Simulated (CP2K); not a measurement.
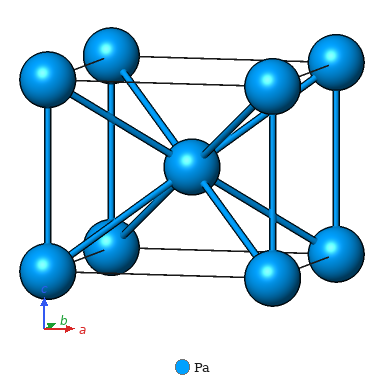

System: Pa, space group I4/mmm (No. 139). The picture shows the conventional cell.

The given structure:
```xyz
1
Lattice="3.2131 0.0000 0.0000 -1.5815 2.7969 0.0000 -0.8158 -1.3985 2.7754" Properties=species:S:1:pos:R:3 pbc="T T T"
Pa    0.0000    0.0000    0.0000
```

Computed with CP2K 2026.2: DFT in Gaussian orbitals with a plane-wave density, no spin polarisation; energies at scaled volumes of the given cell, shape and fractions fixed, counted from the fit's minimum, third-order Birch-Murnaghan fit. Level: PBE.

- k mesh: 11×11×11
- occupations: Fermi–Dirac
- smearing width: 0.05 eV
- potentials: GTH PBE with UZH DZVP basis
- density cutoff: 6123 eV
- program settings: ngrids 5, basis sets Pa DZVP-MOLOPT-SR-GTH-q13, cutoff ry 450 Ry, rel cutoff ry 60 Ry

Describe the result: the energy and pressure against volume. The volume takes the values 23.94, 24.44, 24.94, 25.44, 25.94, 26.44 Å³/atom.

A third-order Birch–Murnaghan fit gives V0 = 25.35 Å³/atom, B0 = 90.6 GPa and B′ = 4.2. The energy is 24.48 meV/atom at volume 23.94 Å³/atom and 12.20 meV/atom at 26.44 Å³/atom; the lowest computed point is at volume 25.44 Å³/atom (0.08 meV/atom), and no other minimum shows among the points. The pressure falls from 5.83 GPa at volume 23.94 Å³/atom to −3.46 GPa at 26.44 Å³/atom, and changes sign near 25.35 Å³/atom.

| volume (Å³/atom) | energy (meV/atom) | pressure (GPa) |
| --- | --- | --- |
| 23.94 | 24.48 | 5.83 |
| 24.44 | 9.87 | 3.59 |
| 24.94 | 1.93 | 1.54 |
| 25.44 | 0.08 | −0.32 |
| 25.94 | 3.70 | −1.98 |
| 26.44 | 12.20 | −3.46 |

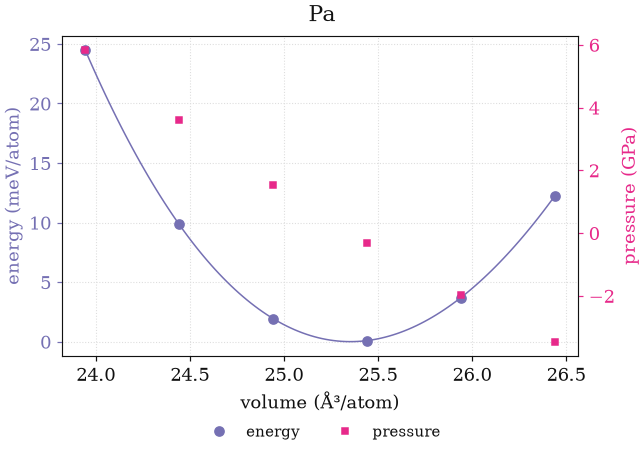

Limits of the calculation: spin-orbit coupling left out, heavy elements; shape and atomic fractions are frozen while scaling, which makes layered, chain and framework solids too stiff.

Timing: the PBE equation of state behind this took 23 min of wall time on 4 threads of Arm Neoverse V1. The host was shared, so the time is rough.
